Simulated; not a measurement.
# P2W (Cmc2_1): heat capacity C_V against temperature, fitted and tested on a withheld row

System: P2W (Cmc2_1), 4 P and 2 W in the cell. Cell as run: a = 5.786, b = 5.786, c = 4.955 Å, angles 90.0, 90.0, 148.4°, 6 atoms. From the study “P2W (Cmc2_1): from the cell to its phonons”.

Method: DFT PBEsol, scalar-relativistic, plane waves, PAW; PAW set soft_1. Settings shared by all rows: cutoff 420 eV, 12×12×8 k-mesh, 4×4×2 q-mesh, Methfessel-Paxton occupations, smearing width 0.2 eV, PAW set soft 1. The program's warnings: phonon interpolation lacks quadrupole term. Spin-orbit coupling is left out, which can matter for the heavy elements here. A phonon run warned that its eigensolver left some bands unconverged in a pass. These are harmonic frequencies at zero temperature: anharmonic shifts, linewidths and thermal expansion are left out.

Harmonic thermodynamic functions per atom, from the density of states. Interpolated from a 4×4×2 q mesh.

Results; the value marked ? is withheld:

| temperature (K) | heat capacity C_V (J/mol-atom/K) |
| --- | --- |
| 0 | 0.00 |
| 50 | 2.49 |
| 100 | 8.82 |
| 200 | 17.37 |
| 300 | 20.92 |
| 400 | 22.52 |
| 500 | 23.34 |
| 600 | 23.80 |
| 700 | 24.10 |
| 800 | 24.29 |
| 900 | 24.42 |
| 1000 | ? |

Fit the rows given and predict the heat capacity C_V at temperature = 1000 K.

**Law.** At high temperature the harmonic heat capacity approaches 3R as C_V = 3R (1 − Θ²/20T² + b/T⁴), a parabola in 1/T², with Θ the second-moment Debye temperature. Only rows above 0.85 × 3R are used. In symbols, C_V = c0 + c1 w + c2 w², w = 10⁴/T², with heat capacity C_V in J/mol-atom/K.

**Fit.** Least squares on 6 rows gives c0 = 24.9342, c1 = -42.2264 and c2 = 57.6853.

| temperature (K) | w | computed | fit | computed − fit |
| --- | --- | --- | --- | --- |
| 400 | 0.0625 | 22.52 | 22.520 | 0.000 |
| 500 | 0.04 | 23.34 | 23.337 | 0.003 |
| 600 | 0.027778 | 23.80 | 23.806 | -0.006 |
| 700 | 0.020408 | 24.10 | 24.096 | 0.004 |
| 800 | 0.015625 | 24.29 | 24.288 | 0.002 |
| 900 | 0.012346 | 24.42 | 24.422 | -0.002 |

The intercept, 24.93, stands against 3R = 24.94 J/(mol K). From the linear term, Θ = √(−20 × 10⁴ c1 / c0) = 582 K.

**Prediction.** At temperature = 1000 K, w = 0.01, so the law predicts 24.518 J/mol-atom/K. The computed value is 24.52 J/mol-atom/K, within one unit of its last digit of the prediction. The row lies beyond the fitted rows, so this is an extrapolation. The miss is of the size of the rounding of the printed values.

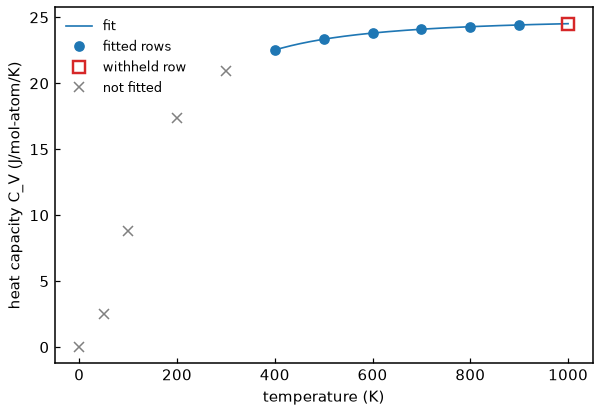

The rows, the fitted law and the withheld row.

The run (DFPT phonons, PBEsol, P2W, 6 atoms, k-mesh 12×12×8, cutoff 420 eV, q-mesh 4×4×2) took 29 s on 1 × NVIDIA GB200 (shared by up to 2 runs) with 16 threads of Arm Neoverse V2, shared host.

[Hosts, paths, dates, database ids (printed as entryN), source tags and the programs' standing remarks are cut or masked in the printed files.]
